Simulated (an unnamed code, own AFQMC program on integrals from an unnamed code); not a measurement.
**SiNF (triplet): AFQMC on the coupled-cluster ladder at distance N2–Si3 = 1.670 Å, cc-pVDZ**

How near does AFQMC come to the top of the ladder for SiNF (triplet)?

Method: cc-pVDZ, frozen cores; program: unnamed code, Gaussian basis, and an in-house AFQMC program on its integrals; all values are calculated.

To be run: PBE (unrestricted); r2SCAN (unrestricted); PBE0 (unrestricted); B3LYP (unrestricted); wB97M-V (unrestricted); B2PLYP (unrestricted); CCSD(T) on UHF; Phaseless AFQMC, CISD trial on UHF; Phaseless AFQMC, single-determinant trial on UHF; Free-projection AFQMC, CISD trial on UHF.

1 further run of the same task is left out (it didn't finish). Runs told in other sessions of the task aren't counted.

## 1. The system

The geometry derives from a PBE0/def2-TZVP stationary point (not a proven minimum). One bond is set to the value named and the two fragments are kept rigid.

3 atoms, charge 0, spin multiplicity 3.

Atoms are counted from 1 here; the program's logs count them from 0.

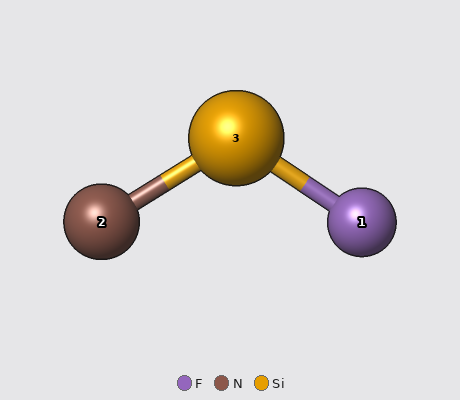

The geometry (fluorine purple, nitrogen brown, silicon amber); atoms are numbered from 1 in the order of the file.

## 2. PBE (unrestricted)

in.yaml

```yaml
crystal:
  periodic: [false, false, false]
  atoms:
    - {symbol: F, position_ang: [0.000000, 0.363379, 1.250957]}
    - {symbol: N, position_ang: [0.000000, 0.458595, -1.488424]}
    - {symbol: Si, position_ang: [0.000000, -0.474516, -0.103907]}
basis:
  gaussian: {orbitals: cc-pVDZ}
magnetization: {spin_polarized: true, initial_magnetization: 2}
hamiltonian: {xc: {name: PBE}}
output: {orbitals: {seedname: orbitals}}
```

The run is started by

```sh
> dft run in.yaml --threads 1 --pin off --events-out ev --progress --plain --max-ram 1382MiB
```

Log:

```text
Functional definition: PBE
  name "PBE"
  cite "Perdew, Burke & Ernzerhof, Phys. Rev. Lett. 77, 3865 (1996) doi:10.1103/PhysRevLett.77.3865"
  parent pbe
  parameter kappa = 0.804
  parameter beta = 0.06672455060314922
  exchange = pbe_x(kappa = kappa, mu = beta*pi^2/3)
  correlation = pbe_c(beta = beta)
572 factors; their error is unknown
mean field evaluation 1: about -12065.5013 eV, gradient 4.0e1 eV
mean field evaluation 2: about -11986.6981 eV, gradient 9.9e1 eV
mean field evaluation 4: about -12072.3422 eV, gradient 1.6e1 eV
mean field evaluation 8: about -12073.3676 eV, gradient 1.0e-1 eV
mean field evaluation 16: about -12073.3504 eV, gradient 1.0e-4 eV
mean field evaluation 32: about -12071.6442 eV, gradient 5.6e0 eV
mean field -12073.35039449 eV, -443.6874433868 hartree, gradient 7.7e-6 eV, S^2 2.008922; 5 other end points of the search recorded, 0 dependent functions left out
reference -12073.35041790 eV, -443.6874442471 hartree; 16, 14 occupied and 30, 32 virtual orbitals, 572 factors
Total energy: -12073.35041790 eV, -443.6874442471 hartree
```

Wall time 1.4 s (1 thread of AMD EPYC 9R45 (Zen 5), shared host).

From the report: ⟨S²⟩ of the determinant 2.009 (pure triplet: 2.00).

## 3. r2SCAN (unrestricted)

Changes to in.yaml since step 2:

```diff
@@ -9,3 +9,2 @@
 magnetization: {spin_polarized: true, initial_magnetization: 2}
-hamiltonian: {xc: {name: PBE}}
-output: {orbitals: {seedname: orbitals}}
+hamiltonian: {xc: {name: r2SCAN}}
```

The command is unchanged.

Log:

```text
Functional definition: r2SCAN
  name "r2SCAN"
  cite "Furness, Kaplan, Ning, Perdew & Sun, J. Phys. Chem. Lett. 11, 8208 (2020) doi:10.1021/acs.jpclett.0c02405"
  cite "Furness, Kaplan, Ning, Perdew & Sun, J. Phys. Chem. Lett. 11, 9248 (2020) doi:10.1021/acs.jpclett.0c03077"
  parent r2scan
  parameter k0 = 0.174
  parameter k1 = 0.065
  parameter a1 = 4.9479
  exchange = r2scan_x(k0 = k0, k1 = k1, a1 = a1)
  correlation = r2scan_c
572 factors; their error is unknown
mean field evaluation 1: about -12072.3674 eV, gradient 3.6e1 eV
mean field evaluation 2: about -12011.7678 eV, gradient 9.1e1 eV
mean field evaluation 4: about -12078.3062 eV, gradient 1.4e1 eV
mean field evaluation 8: about -12079.0341 eV, gradient 1.0e-1 eV
mean field evaluation 16: about -12079.0169 eV, gradient 2.1e-3 eV
mean field evaluation 32: about -12078.6890 eV, gradient 6.6e-1 eV
mean field -12079.01692114 eV, -443.8956844003 hartree, gradient 1.4e-5 eV, S^2 2.021227; 4 other end points of the search recorded, 0 dependent functions left out
reference -12079.01692880 eV, -443.8956846817 hartree; 16, 14 occupied and 30, 32 virtual orbitals, 572 factors
Total energy: -12079.01692880 eV, -443.8956846817 hartree
```

Run time: 2.5 s. Hardware: 1 thread of AMD EPYC 9R45 (Zen 5), shared host.

From the report: ⟨S²⟩ of the determinant 2.021 (pure triplet: 2.00).

## 4. PBE0 (unrestricted)

Changes to in.yaml since step 3:

```diff
@@ -9,2 +9,3 @@
 magnetization: {spin_polarized: true, initial_magnetization: 2}
-hamiltonian: {xc: {name: r2SCAN}}
+hamiltonian: {xc: {name: PBE0}}
+output: {orbitals: {seedname: orbitals}}
```

Launched as before.

Log:

```text
Functional definition: PBE0
  name "PBE0"
  cite "Adamo & Barone, J. Chem. Phys. 110, 6158 (1999) doi:10.1063/1.478522"
  cite "Perdew, Burke & Ernzerhof, Phys. Rev. Lett. 77, 3865 (1996) doi:10.1103/PhysRevLett.77.3865"
  parent pbe
  parameter a = 0.25
  parameter kappa = 0.804
  parameter beta = 0.06672455060314922
  exchange = (1 - a)*pbe_x(kappa = kappa, mu = beta*pi^2/3) + a*exact_x
  correlation = pbe_c(beta = beta)
450 factors; integrals over basis functions are off by at most 6.4e-4 eV
mean field evaluation 1: about -12068.4861 eV, gradient 3.3e1 eV
mean field evaluation 2: about -12036.8017 eV, gradient 7.5e1 eV
mean field evaluation 4: about -12073.6014 eV, gradient 7.1e0 eV
mean field evaluation 8: about -12073.8614 eV, gradient 8.5e-1 eV
mean field evaluation 16: about -12073.8691 eV, gradient 3.7e-3 eV
mean field evaluation 32: about -12073.8072 eV, gradient 3.4e-1 eV
mean field -12073.86911442 eV, -443.7065059924 hartree, gradient 7.8e-6 eV, S^2 2.018890; 2 other end points of the search recorded, 0 dependent functions left out
reference -12073.86913186 eV, -443.7065066335 hartree; 16, 14 occupied and 30, 32 virtual orbitals, 450 factors
Total energy: -12073.86913186 eV, -443.7065066335 hartree
```

Run time: 1.2 s. Hardware: 1 thread of AMD EPYC 9R45 (Zen 5), shared host.

From the report: ⟨S²⟩ of the determinant 2.019 (pure triplet: 2.00).

## 5. B3LYP (unrestricted)

Changes to in.yaml since step 4:

```diff
@@ -9,3 +9,2 @@
 magnetization: {spin_polarized: true, initial_magnetization: 2}
-hamiltonian: {xc: {name: PBE0}}
-output: {orbitals: {seedname: orbitals}}
+hamiltonian: {xc: {name: B3LYP}}
```

Launched as before.

Log:

```text
Functional definition: B3LYP
  name "B3LYP"
  cite "Stephens, Devlin, Chabalowski & Frisch, J. Phys. Chem. 98, 11623 (1994) doi:10.1021/j100096a001"
  cite "Becke, Phys. Rev. A 38, 3098 (1988) doi:10.1103/PhysRevA.38.3098"
  cite "Lee, Yang & Parr, Phys. Rev. B 37, 785 (1988) doi:10.1103/PhysRevB.37.785"
  cite "Vosko, Wilk & Nusair, Can. J. Phys. 58, 1200 (1980) doi:10.1139/p80-159"
  parameter a0 = 0.2
  parameter ax = 0.72
  parameter ac = 0.81
  exchange = (1 - a0 - ax)*slater_x + ax*b88_x + a0*exact_x
  correlation = (1 - ac)*vwn_rpa_c + ac*lyp_c
450 factors; integrals over basis functions are off by at most 6.4e-4 eV
mean field evaluation 1: about -12075.5222 eV, gradient 3.6e1 eV
mean field evaluation 2: about -12031.3292 eV, gradient 8.5e1 eV
mean field evaluation 4: about -12081.5565 eV, gradient 9.8e0 eV
mean field evaluation 8: about -12081.9780 eV, gradient 2.9e-1 eV
mean field evaluation 16: about -12081.9791 eV, gradient 7.5e-4 eV
mean field evaluation 32: about -12081.1440 eV, gradient 4.6e0 eV
mean field -12081.97910426 eV, -444.0045426220 hartree, gradient 7.1e-6 eV, S^2 2.016266; 3 other end points of the search recorded, 0 dependent functions left out
reference -12081.97926697 eV, -444.0045486015 hartree; 16, 14 occupied and 30, 32 virtual orbitals, 450 factors
Total energy: -12081.97926697 eV, -444.0045486015 hartree
```

Wall time 1.2 s (1 thread of AMD EPYC 9R45 (Zen 5), shared host).

From the report: ⟨S²⟩ of the determinant 2.016 (pure triplet: 2.00).

## 6. wB97M-V (unrestricted)

Changes to in.yaml since step 5:

```diff
@@ -9,2 +9,3 @@
 magnetization: {spin_polarized: true, initial_magnetization: 2}
-hamiltonian: {xc: {name: B3LYP}}
+hamiltonian: {xc: {name: wB97M-V}}
+output: {orbitals: {seedname: orbitals}}
```

Launched as before.

Log:

```text
Functional definition: wB97M-V
  name "wB97M-V"
  cite "Mardirossian & Head-Gordon, J. Chem. Phys. 144, 214110 (2016) doi:10.1063/1.4952647"
  cite "Becke, J. Chem. Phys. 107, 8554 (1997) doi:10.1063/1.475007"
  cite "Vydrov & Van Voorhis, J. Chem. Phys. 133, 244103 (2010) doi:10.1063/1.3521275"
  # Of w^i u^j: cxij and so on, Table III.
  parameter omega = 0.3/bohr
  parameter cx = 0.15
  parameter cx01 = 1.007
  parameter cx10 = 0.259
  parameter css00 = 0.443
  parameter css04 = -1.437
  parameter css10 = -4.535
  parameter css20 = -3.390
  parameter css43 = 4.278
  parameter cos00 = 1.000
  parameter cos10 = 1.358
  parameter cos20 = 2.924
  parameter cos21 = -8.812
  parameter cos60 = -1.390
  parameter cos61 = 9.142
  parameter b = 6.0
  parameter c = 0.01
  gx(w, u) = 1 - cx + cx01*u + cx10*w
  gss(w, u) = css00 + css04*u^4 + css10*w + css20*w^2 + css43*w^4*u^3
  gos(w, u) = cos00 + cos10*w + (cos20 + cos21*u)*w^2 + (cos60 + cos61*u)*w^6
  exchange = spin_sum(e_x_unif_sr(omega)*gx(b97_w, b97_u_x)) + cx*exact_x_sr(omega) + exact_x_lr(omega)
  correlation = spin_sum(e_c_pw_mod_same_spin*gss(b97_w, b97_u_same))
      + integral(e_c_pw_mod_opposite_spin*gos(b97_w_opposite, b97_u_opposite)) + vv10(b, c)
450 factors; integrals over basis functions are off by at most 6.4e-4 eV
115 factors; integrals over basis functions are off by at most 7.3e-6 eV
mean field evaluation 1: about -12075.9448 eV, gradient 2.9e1 eV
mean field evaluation 2: about -12072.6068 eV, gradient 3.9e1 eV
mean field evaluation 4: about -12079.8809 eV, gradient 2.5e0 eV
mean field evaluation 8: about -12079.9620 eV, gradient 2.5e-1 eV
mean field evaluation 16: about -12079.9661 eV, gradient 3.8e-3 eV
mean field evaluation 32: about -12079.9432 eV, gradient 1.3e-1 eV
mean field -12079.96607044 eV, -443.9305649937 hartree, gradient 7.8e-6 eV, S^2 2.018183; 2 other end points of the search recorded, 0 dependent functions left out
reference -12079.96609796 eV, -443.9305660049 hartree; 16, 14 occupied and 30, 32 virtual orbitals, 450 factors
Total energy: -12079.96609796 eV, -443.9305660049 hartree
```

Wall time 4.8 s (1 thread of AMD EPYC 9R45 (Zen 5), shared host).

From the report: ⟨S²⟩ of the determinant 2.018 (pure triplet: 2.00).

## 7. B2PLYP (unrestricted)

Changes to in.yaml since step 6:

```diff
@@ -9,3 +9,3 @@
 magnetization: {spin_polarized: true, initial_magnetization: 2}
-hamiltonian: {xc: {name: wB97M-V}}
-output: {orbitals: {seedname: orbitals}}
+hamiltonian: {xc: {name: B2PLYP}}
+correlation: {electrons: outside_noble_gas}
```

Launched as before.

Log:

```text
Functional definition: B2PLYP
  name "B2PLYP"
  cite "Grimme, J. Chem. Phys. 124, 034108 (2006) doi:10.1063/1.2148954"
  cite "Becke, Phys. Rev. A 38, 3098 (1988) doi:10.1103/PhysRevA.38.3098"
  cite "Lee, Yang & Parr, Phys. Rev. B 37, 785 (1988) doi:10.1103/PhysRevB.37.785"
  parameter a = 0.53
  parameter c = 0.27
  exchange = (1 - a)*b88_x + a*exact_x
  correlation = (1 - c)*lyp_c + c*(mp2_os + mp2_ss)
450 factors; integrals over basis functions are off by at most 6.4e-4 eV
mean field evaluation 1: about -12067.3231 eV, gradient 2.8e1 eV
mean field evaluation 2: about -12067.3651 eV, gradient 2.8e1 eV
mean field evaluation 4: about -12071.0041 eV, gradient 7.1e0 eV
mean field evaluation 8: about -12071.2695 eV, gradient 7.8e-1 eV
mean field evaluation 16: about -12071.2937 eV, gradient 3.8e-3 eV
mean field evaluation 32: about -12071.3051 eV, gradient 4.9e-1 eV
mean field evaluation 64: about -12071.2940 eV, gradient 1.8e-1 eV
mean field -12071.34287192 eV, -443.6136682929 hartree, gradient 2.3e-6 eV, S^2 2.082848; 6 other end points of the search recorded, 0 dependent functions left out
7 core orbitals not correlated: weight in the atoms' cores, before any rotation towards them, 1.000 or more for the frozen orbitals, at most 0.000 for the correlated occupied ones
reference -12071.34297571 eV, -443.6136721070 hartree; 9, 7 occupied and 30, 32 virtual orbitals, 450 factors
second order -12.41778208 eV of doubles, -0.00000000 eV of singles
Total energy: -12074.69577687 eV, -443.7368852771 hartree
```

Wall time 2.7 s (1 thread of AMD EPYC 9R45 (Zen 5), shared host).

From the report: ⟨S²⟩ of the determinant 2.083 (pure triplet: 2.00).

(Part 1 of 2 ends here.)
